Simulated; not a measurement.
**Molecular dynamics, with input and output: C$_{3}$H$_{3}$F$_{3}$**

The run: molecular dynamics of C$_{3}$H$_{3}$F$_{3}$, SMILES C=C(F)C(F)F. Method and program: RKS r2SCAN-rvv10/def2-SVP.

The geometry comes from this level: PBE0-D4/def2-TZVP. Figures and captions count atoms from 1; the log counts them from 0 in places.

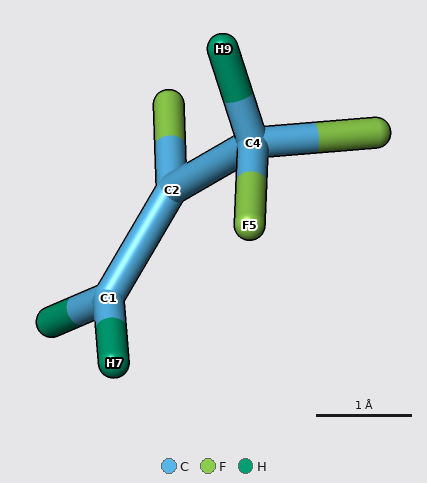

**Figure 1.** The input geometry (stick view, seen at a tilt; atoms are numbered from 1 in the order of the input). Bond lengths as drawn: C–C 1.32 to 1.50 Å, C–F 1.34 to 1.36 Å and C–H 1.08 to 1.10 Å.

## The input
```yaml
crystal:
  periodic: [false, false, false]
  atoms:
    - {symbol: C, position_ang: [-0.073063, -1.384098, 0.326146]}
    - {symbol: C, position_ang: [0.337545, -0.136217, 0.401419]}
    - {symbol: F, position_ang: [1.225442, 0.273479, 1.312698]}
    - {symbol: C, position_ang: [-0.071083, 1.001365, -0.483591]}
    - {symbol: F, position_ang: [-0.903517, 0.568737, -1.452554]}
    - {symbol: F, position_ang: [-0.726224, 1.938553, 0.245086]}
    - {symbol: H, position_ang: [-0.788828, -1.663514, -0.432648]}
    - {symbol: H, position_ang: [0.294536, -2.131244, 1.016496]}
    - {symbol: H, position_ang: [0.793691, 1.486737, -0.950152]}
basis:
  gaussian: {orbitals: def2-SVP}
hamiltonian: {xc: {name: r2SCAN}, dispersion: rvv10}
md: {timestep: 0.5 fs, n_steps: 30, ensemble: nvt_langevin, temperature: 500, initial_velocities: maxwell_boltzmann, friction: 0.01, seed: 588}
```

Machine: 4 threads of Arm Neoverse V1, 23 GiB of memory available, shared host.

Launched with:
```bash
dft run in.yaml --threads 4 --pin off --events-out ev --progress --plain --max-ram 10444MiB
```

## Output
```
Functional definition: r2SCAN+rVV10
  name "r2SCAN+rVV10"
  cite "Furness, Kaplan, Ning, Perdew & Sun, J. Phys. Chem. Lett. 11, 8208 (2020) doi:10.1021/acs.jpclett.0c02405"
  cite "Furness, Kaplan, Ning, Perdew & Sun, J. Phys. Chem. Lett. 11, 9248 (2020) doi:10.1021/acs.jpclett.0c03077"
  cite "Vydrov & Van Voorhis, J. Chem. Phys. 133, 244103 (2010) doi:10.1063/1.3521275"
  cite "Sabatini, Gorni & de Gironcoli, Phys. Rev. B 87, 041108(R) (2013) doi:10.1103/PhysRevB.87.041108"
  cite "Ning et al., Phys. Rev. B 106, 075422 (2022) doi:10.1103/PhysRevB.106.075422"
  parent "r2scan"
  parameter k0 = 0.174
  parameter k1 = 0.065
  parameter a1 = 4.9479
  exchange = r2scan_x(k0 = k0, k1 = k1, a1 = a1)
  correlation = r2scan_c + rvv10(11.95, 0.0093)
1092 factors; their error is unknown
mean field evaluation 1: about -11288.8670 eV, gradient 4.6e1 eV
mean field evaluation 2: about -11284.2505 eV, gradient 6.0e1 eV
mean field evaluation 4: about -11293.5616 eV, gradient 2.6e0 eV
mean field evaluation 8: about -11293.5822 eV, gradient 1.3e-1 eV
mean field evaluation 16: about -11293.5074 eV, gradient 7.7e-4 eV
mean field -11293.50743543 eV, -415.0287432378 hartree, gradient 1.1e-5 eV, S^2 0.000000; 0 other end points of the search recorded, 0 dependent functions left out
the calculation of the forces begins
reference -11293.50744186 eV, -415.0287434742 hartree; 24, 24 occupied and 75, 75 virtual orbitals, 1092 factors
md step     0: t =     0.00 fs  T =   444.4 K  F+E_penalty+E_count = -11293.50743543 eV  E_kin = 0.517040 eV  (30 SCF iters)
these checks for a lower state are left out or cut short: starts, cluster_reference, orbital_swaps, neighbouring_geometries, increment
1092 factors; their error is unknown
mean field -11293.50332895 eV, -415.0285923275 hartree, gradient 1.9e-5 eV, S^2 0.000000; 0 other end points of the search recorded, 0 dependent functions left out
the calculation of the forces begins
reference -11293.50333540 eV, -415.0285925643 hartree; 24, 24 occupied and 75, 75 virtual orbitals, 1092 factors
md step     1: t =     0.50 fs  T =   442.8 K  F+E_penalty+E_count = -11293.50332895 eV  E_kin = 0.515158 eV  (32 SCF iters)
[... from here on the SCF iterations and repeated set-up lines of each step are left out, up to the last step ...]
md step     2: t =     1.00 fs  T =   419.4 K  F+E_penalty+E_count = -11293.47666583 eV  E_kin = 0.487853 eV  (32 SCF iters)
md step     3: t =     1.50 fs  T =   394.6 K  F+E_penalty+E_count = -11293.43598737 eV  E_kin = 0.459034 eV  (32 SCF iters)
md step     4: t =     2.00 fs  T =   356.2 K  F+E_penalty+E_count = -11293.39010827 eV  E_kin = 0.414349 eV  (32 SCF iters)
md step     5: t =     2.50 fs  T =   321.2 K  F+E_penalty+E_count = -11293.34822757 eV  E_kin = 0.373669 eV  (32 SCF iters)
md step     6: t =     3.00 fs  T =   290.2 K  F+E_penalty+E_count = -11293.31653122 eV  E_kin = 0.337554 eV  (32 SCF iters)
md step     7: t =     3.50 fs  T =   263.5 K  F+E_penalty+E_count = -11293.29215832 eV  E_kin = 0.306569 eV  (32 SCF iters)
md step     8: t =     4.00 fs  T =   244.4 K  F+E_penalty+E_count = -11293.27073122 eV  E_kin = 0.284329 eV  (32 SCF iters)
md step     9: t =     4.50 fs  T =   241.6 K  F+E_penalty+E_count = -11293.25349270 eV  E_kin = 0.281068 eV  (32 SCF iters)
md step    10: t =     5.00 fs  T =   215.5 K  F+E_penalty+E_count = -11293.23706304 eV  E_kin = 0.250696 eV  (32 SCF iters)
md step    11: t =     5.50 fs  T =   197.4 K  F+E_penalty+E_count = -11293.21845634 eV  E_kin = 0.229670 eV  (32 SCF iters)
md step    12: t =     6.00 fs  T =   173.0 K  F+E_penalty+E_count = -11293.19960965 eV  E_kin = 0.201245 eV  (32 SCF iters)
md step    13: t =     6.50 fs  T =   185.0 K  F+E_penalty+E_count = -11293.18090124 eV  E_kin = 0.215249 eV  (32 SCF iters)
md step    14: t =     7.00 fs  T =   175.4 K  F+E_penalty+E_count = -11293.16306841 eV  E_kin = 0.204103 eV  (32 SCF iters)
md step    15: t =     7.50 fs  T =   169.1 K  F+E_penalty+E_count = -11293.15535803 eV  E_kin = 0.196700 eV  (32 SCF iters)
md step    16: t =     8.00 fs  T =   175.1 K  F+E_penalty+E_count = -11293.16171316 eV  E_kin = 0.203719 eV  (32 SCF iters)
md step    17: t =     8.50 fs  T =   179.8 K  F+E_penalty+E_count = -11293.18038779 eV  E_kin = 0.209155 eV  (32 SCF iters)
md step    18: t =     9.00 fs  T =   242.2 K  F+E_penalty+E_count = -11293.21127320 eV  E_kin = 0.281762 eV  (31 SCF iters)
md step    19: t =     9.50 fs  T =   264.4 K  F+E_penalty+E_count = -11293.24496047 eV  E_kin = 0.307622 eV  (32 SCF iters)
md step    20: t =    10.00 fs  T =   288.4 K  F+E_penalty+E_count = -11293.27201218 eV  E_kin = 0.335549 eV  (32 SCF iters)
md step    21: t =    10.50 fs  T =   303.8 K  F+E_penalty+E_count = -11293.28938531 eV  E_kin = 0.353473 eV  (32 SCF iters)
md step    22: t =    11.00 fs  T =   276.5 K  F+E_penalty+E_count = -11293.29523593 eV  E_kin = 0.321611 eV  (32 SCF iters)
md step    23: t =    11.50 fs  T =   284.0 K  F+E_penalty+E_count = -11293.29354867 eV  E_kin = 0.330403 eV  (32 SCF iters)
md step    24: t =    12.00 fs  T =   291.9 K  F+E_penalty+E_count = -11293.29299805 eV  E_kin = 0.339609 eV  (32 SCF iters)
md step    25: t =    12.50 fs  T =   287.6 K  F+E_penalty+E_count = -11293.29659792 eV  E_kin = 0.334587 eV  (32 SCF iters)
md step    26: t =    13.00 fs  T =   281.3 K  F+E_penalty+E_count = -11293.29692785 eV  E_kin = 0.327220 eV  (32 SCF iters)
md step    27: t =    13.50 fs  T =   278.9 K  F+E_penalty+E_count = -11293.29010488 eV  E_kin = 0.324483 eV  (32 SCF iters)
md step    28: t =    14.00 fs  T =   272.3 K  F+E_penalty+E_count = -11293.27948388 eV  E_kin = 0.316749 eV  (32 SCF iters)
md step    29: t =    14.50 fs  T =   262.6 K  F+E_penalty+E_count = -11293.26760346 eV  E_kin = 0.305473 eV  (32 SCF iters)
these checks for a lower state are left out or cut short: starts, cluster_reference, orbital_swaps, neighbouring_geometries, increment
1092 factors; their error is unknown
mean field -11293.25694095 eV, -415.0195377353 hartree, gradient 1.6e-5 eV, S^2 0.000000; 0 other end points of the search recorded, 0 dependent functions left out
the calculation of the forces begins
reference -11293.25694749 eV, -415.0195379759 hartree; 24, 24 occupied and 75, 75 virtual orbitals, 1092 factors
1092 factors; their error is unknown
mean field evaluation 256: about -11284.4597 eV, gradient 5.9e1 eV
mean field -11293.25694095 eV, -415.0195377353 hartree, gradient 2.1e-5 eV, S^2 0.000000; 1 other end points of the search recorded, 0 dependent functions left out
the calculation of the forces begins
reference -11293.25694749 eV, -415.0195379759 hartree; 24, 24 occupied and 75, 75 virtual orbitals, 1092 factors
md step    30: t =    15.00 fs  T =   247.4 K  F+E_penalty+E_count = -11293.25694095 eV  E_kin = 0.287778 eV  (31 SCF iters)
```

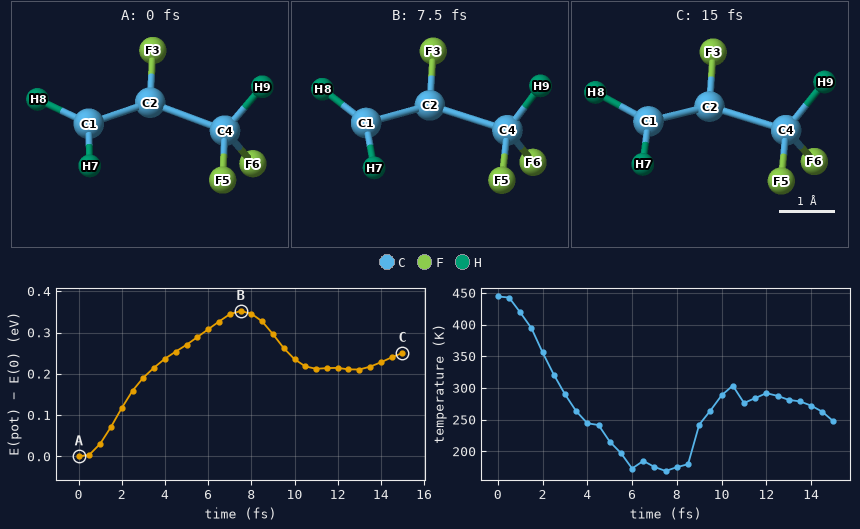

**Figure 2.** Frames of the molecular dynamics (ball-and-stick, seen at a tilt) above the curves, on which the letters mark them. The trajectory kept here has 31 frames over 15 fs. The temperature starts at 444 K, ranges from 169 to 444 K and averages 257 K over the second half. The potential energy ends 0.250 eV above its first value. After an unweighted best fit of the last frame on the first, the root-mean-square displacement is 0.08 Å.

```
Total energy: -11293.25694749 eV, -415.0195379759 hartree
Atom 0 at    -0.084232    -1.390431     0.327975 Å, force    -1.218352    -3.338734    -0.625675 eV/Å
Atom 1 at     0.249268    -0.135598     0.435776 Å, force     2.059272     1.668022     0.106243 eV/Å
Atom 2 at     1.191782     0.258343     1.332187 Å, force    -0.383272    -0.084828    -0.064765 eV/Å
Atom 3 at    -0.035664     1.025490    -0.483133 Å, force     0.403391    -0.179128    -0.043878 eV/Å
Atom 4 at    -0.908912     0.581741    -1.423078 Å, force     0.249316     0.468571    -0.211979 eV/Å
Atom 5 at    -0.631516     1.994026     0.246724 Å, force    -0.156438     0.396008    -0.077849 eV/Å
Atom 6 at    -0.827090    -1.780372    -0.425755 Å, force     0.720098     0.851450     0.572742 eV/Å
Atom 7 at     0.347100    -2.228229     0.943522 Å, force    -0.263213     1.150688    -0.171260 eV/Å
Atom 8 at     0.926413     1.494871    -0.954547 Å, force    -1.410803    -0.932049     0.516421 eV/Å
Dipole moment:     0.142001    -0.249719    -0.162248 e Å
```

## Trajectory as extended XYZ (Å, eV, eV/Å), 11 of the 31 frames kept, from step=0 to step=30
```
9
Properties=species:S:1:pos:R:3:forces:R:3 step=0 time_fs=0.0 energy=-11293.50743 temperature=444.4
C    -0.0731   -1.3841    0.3261   -0.2000  -0.4621  -0.0722
C     0.3375   -0.1362    0.4014    0.2326   0.6139   0.0341
F     1.2254    0.2735    1.3127    0.1016   0.1138   0.1121
C    -0.0711    1.0014   -0.4836   -0.1831  -0.0188   0.0582
F    -0.9035    0.5687   -1.4526   -0.1237  -0.1585  -0.1460
F    -0.7262    1.9386    0.2451   -0.0426   0.1046   0.1700
H    -0.7888   -1.6635   -0.4326   -0.2518  -0.0890  -0.2799
H     0.2945   -2.1312    1.0165    0.1355  -0.2460   0.2533
H     0.7937    1.4867   -0.9502    0.3316   0.1421  -0.1297
9
Properties=species:S:1:pos:R:3:forces:R:3 step=3 time_fs=1.5 energy=-11293.43599 temperature=394.6
C    -0.0819   -1.3971    0.3224    1.3440   0.3964   1.4350
C     0.3229   -0.1358    0.4073    0.3744   0.2708  -0.0768
F     1.2244    0.2749    1.3116   -0.0592   0.0009   0.0063
C    -0.0687    1.0067   -0.4895    0.8210   0.1781  -0.2227
F    -0.9055    0.5675   -1.4475   -0.2328  -0.0969  -0.2419
F    -0.7160    1.9425    0.2468    0.0785   0.1882  -0.0307
H    -0.7842   -1.6175   -0.4289   -1.0104  -0.7109  -0.9887
H     0.3589   -2.1159    1.0416   -0.4781   0.1166  -0.4849
H     0.8417    1.4814   -0.9955   -0.8375  -0.3432   0.6043
9
Properties=species:S:1:pos:R:3:forces:R:3 step=6 time_fs=3.0 energy=-11293.31653 temperature=290.2
C    -0.0865   -1.4109    0.3222    1.6079   1.1873   1.4512
C     0.3104   -0.1334    0.4142    0.4309  -0.1889  -0.2775
F     1.2234    0.2767    1.3119   -0.1671  -0.0604  -0.0529
C    -0.0660    1.0141   -0.4957    1.2913   0.0041  -0.2040
F    -0.9084    0.5680   -1.4435   -0.2790  -0.0159  -0.3137
F    -0.7051    1.9461    0.2483    0.1084   0.3323  -0.1563
H    -0.8001   -1.5888   -0.4469   -0.6585  -0.8673  -0.5555
H     0.4170   -2.0966    1.0555   -0.9078   0.1405  -0.8621
H     0.8742    1.4774   -1.0258   -1.4261  -0.5317   0.9708
9
Properties=species:S:1:pos:R:3:forces:R:3 step=9 time_fs=4.5 energy=-11293.25349 temperature=241.6
C    -0.0881   -1.4226    0.3268    0.6062   2.1114   0.0131
C     0.2989   -0.1296    0.4190    0.4947  -0.6229  -0.4041
F     1.2215    0.2780    1.3139   -0.2644  -0.0855  -0.1204
C    -0.0636    1.0240   -0.5024    1.2530  -0.5310   0.1325
F    -0.9097    0.5693   -1.4402   -0.3696   0.0505  -0.4333
F    -0.6945    1.9496    0.2489    0.0504   0.5483  -0.1938
H    -0.8297   -1.5785   -0.4815    0.4189  -0.7516   0.6322
H     0.4488   -2.0734    1.0454   -0.8365  -0.3240  -0.5705
H     0.8773    1.4653   -1.0364   -1.3528  -0.3953   0.9443
9
Properties=species:S:1:pos:R:3:forces:R:3 step=12 time_fs=6.0 energy=-11293.19961 temperature=173.0
C    -0.0873   -1.4313    0.3306   -0.4606   3.1085  -1.3687
C     0.2890   -0.1274    0.4239    0.5592  -0.8607  -0.5358
F     1.2192    0.2777    1.3159   -0.3151  -0.0980  -0.1397
C    -0.0588    1.0345   -0.5077    0.4579  -1.4516   0.8607
F    -0.9097    0.5706   -1.4362   -0.4192   0.1153  -0.5618
F    -0.6850    1.9531    0.2478   -0.0159   0.7863  -0.1723
H    -0.8511   -1.5820   -0.5025    1.0728  -0.6461   1.3317
H     0.4548   -2.0542    1.0223   -0.3489  -1.0581   0.1494
H     0.8570    1.4396   -1.0211   -0.5301   0.1043   0.4365
9
Properties=species:S:1:pos:R:3:forces:R:3 step=15 time_fs=7.5 energy=-11293.15536 temperature=169.1
C    -0.0875   -1.4358    0.3310   -0.7768   3.6410  -1.7643
C     0.2789   -0.1259    0.4297    0.6930  -0.9990  -0.6327
F     1.2155    0.2763    1.3180   -0.3359  -0.1055  -0.1103
C    -0.0503    1.0409   -0.5100   -1.1527  -2.3528   1.7934
F    -0.9088    0.5714   -1.4331   -0.3595   0.1869  -0.5944
F    -0.6762    1.9582    0.2475   -0.0152   0.8888  -0.1850
H    -0.8470   -1.5954   -0.5007    1.0320  -0.5939   1.2735
H     0.4525   -2.0563    0.9993    0.0111  -1.4356   0.6167
H     0.8276    1.4176   -0.9964    0.9042   0.7701  -0.3969
9
Properties=species:S:1:pos:R:3:forces:R:3 step=18 time_fs=9.0 energy=-11293.21127 temperature=242.2
C    -0.0908   -1.4334    0.3288    0.2148   3.1513  -0.5484
C     0.2705   -0.1254    0.4346    0.8686  -0.8880  -0.6797
F     1.2108    0.2731    1.3207   -0.3453  -0.1101  -0.0717
C    -0.0444    1.0448   -0.5091   -1.9748  -2.7401   2.1870
F    -0.9093    0.5723   -1.4297   -0.2451   0.2700  -0.5640
F    -0.6668    1.9649    0.2478   -0.0450   0.9191  -0.1770
H    -0.8182   -1.6181   -0.4708    0.1911  -0.6420   0.3362
H     0.4495   -2.0835    0.9902   -0.2097  -0.9515   0.3165
H     0.8205    1.4172   -0.9800    1.5454   0.9913  -0.7989
9
Properties=species:S:1:pos:R:3:forces:R:3 step=21 time_fs=10.5 energy=-11293.28939 temperature=303.8
C    -0.0938   -1.4247    0.3262    1.7778   1.8891   1.4742
C     0.2619   -0.1271    0.4367    1.2121  -0.4265  -0.5670
F     1.2063    0.2695    1.3232   -0.4067  -0.1361  -0.0927
C    -0.0413    1.0453   -0.5055   -1.0768  -2.2339   1.5958
F    -0.9095    0.5732   -1.4262   -0.1152   0.3648  -0.5188
F    -0.6566    1.9714    0.2484   -0.1211   0.8984  -0.1436
H    -0.7888   -1.6479   -0.4264   -1.0858  -0.8187  -1.0967
H     0.4410   -2.1295    0.9927   -0.6810   0.0699  -0.3400
H     0.8518    1.4420   -0.9763    0.4966   0.3930  -0.3111
9
Properties=species:S:1:pos:R:3:forces:R:3 step=24 time_fs=12.0 energy=-11293.29300 temperature=291.9
C    -0.0928   -1.4120    0.3252    1.9818   0.2636   2.0844
C     0.2564   -0.1312    0.4378    1.5656   0.4027  -0.4254
F     1.2020    0.2655    1.3266   -0.4509  -0.1518  -0.1140
C    -0.0403    1.0402   -0.5010    0.1548  -1.3417   0.8456
F    -0.9092    0.5748   -1.4247   -0.0115   0.4162  -0.4579
F    -0.6472    1.9778    0.2481   -0.1619   0.7616  -0.1367
H    -0.7786   -1.6882   -0.4019   -1.4603  -0.7183  -1.5466
H     0.4178   -2.1711    0.9865   -0.7713   0.7641  -0.5728
H     0.8960    1.4746   -0.9801   -0.8464  -0.3963   0.3234
9
Properties=species:S:1:pos:R:3:forces:R:3 step=27 time_fs=13.5 energy=-11293.29011 temperature=278.9
C    -0.0888   -1.3990    0.3266    0.4259  -1.9159   0.8277
C     0.2515   -0.1344    0.4374    1.9180   1.2615  -0.1688
F     1.1964    0.2620    1.3301   -0.4444  -0.1301  -0.1063
C    -0.0381    1.0338   -0.4939    0.5919  -0.6866   0.3503
F    -0.9088    0.5769   -1.4234    0.1127   0.4670  -0.3648
F    -0.6389    1.9854    0.2475   -0.1629   0.5861  -0.1298
H    -0.7982   -1.7341   -0.4107   -0.3588   0.0381  -0.4535
H     0.3848   -2.2106    0.9686   -0.6294   1.2110  -0.5274
H     0.9246    1.4940   -0.9737   -1.4529  -0.8311   0.5726
9
Properties=species:S:1:pos:R:3:forces:R:3 step=30 time_fs=15.0 energy=-11293.25694 temperature=247.4
C    -0.0842   -1.3904    0.3280   -1.2184  -3.3387  -0.6257
C     0.2493   -0.1356    0.4358    2.0593   1.6680   0.1062
F     1.1918    0.2583    1.3322   -0.3833  -0.0848  -0.0648
C    -0.0357    1.0255   -0.4831    0.4034  -0.1791  -0.0439
F    -0.9089    0.5817   -1.4231    0.2493   0.4686  -0.2120
F    -0.6315    1.9940    0.2467   -0.1564   0.3960  -0.0778
H    -0.8271   -1.7804   -0.4258    0.7201   0.8515   0.5727
H     0.3471   -2.2282    0.9435   -0.2632   1.1507  -0.1713
H     0.9264    1.4949   -0.9545   -1.4108  -0.9320   0.5164
```

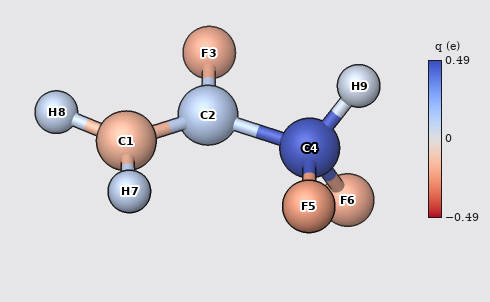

**Figure 3.** Mulliken charges, as the colour of each atom (ball-and-stick view, seen at a tilt; atoms are numbered from 1 in the order of the input). By element: C −0.17 to +0.47, F −0.22 and H +0.06 to +0.09 e.

## Key numbers

| quantity | value |
| --- | --- |
| outcome | finished |
| mean temperature over the second half | 257 K |
| trajectory | 30 steps, 15 fs |
| ensemble | nvt_langevin |
| temperature in the input | 500 K |
| time step | 0.5 fs |
| potential energy (last step) | −11293.2569 eV |
| SCF solution under orbital rotations (last step) | stable |
| largest force (length of the vector) (last step) | 3.609 eV/Å |
| dipole moment (last step) | 1.58 D |
| wall time | 84 s (CPU time 5.4 min) |
| peak memory | 0.41 GiB |

## Remarks

So short a trajectory is not equilibrated. The logged temperature at the start can lie below the typed one, since it is counted over all degrees of freedom. The mean temperature stays far from the 500 K of the thermostat over the second half: the run isn't equilibrated.
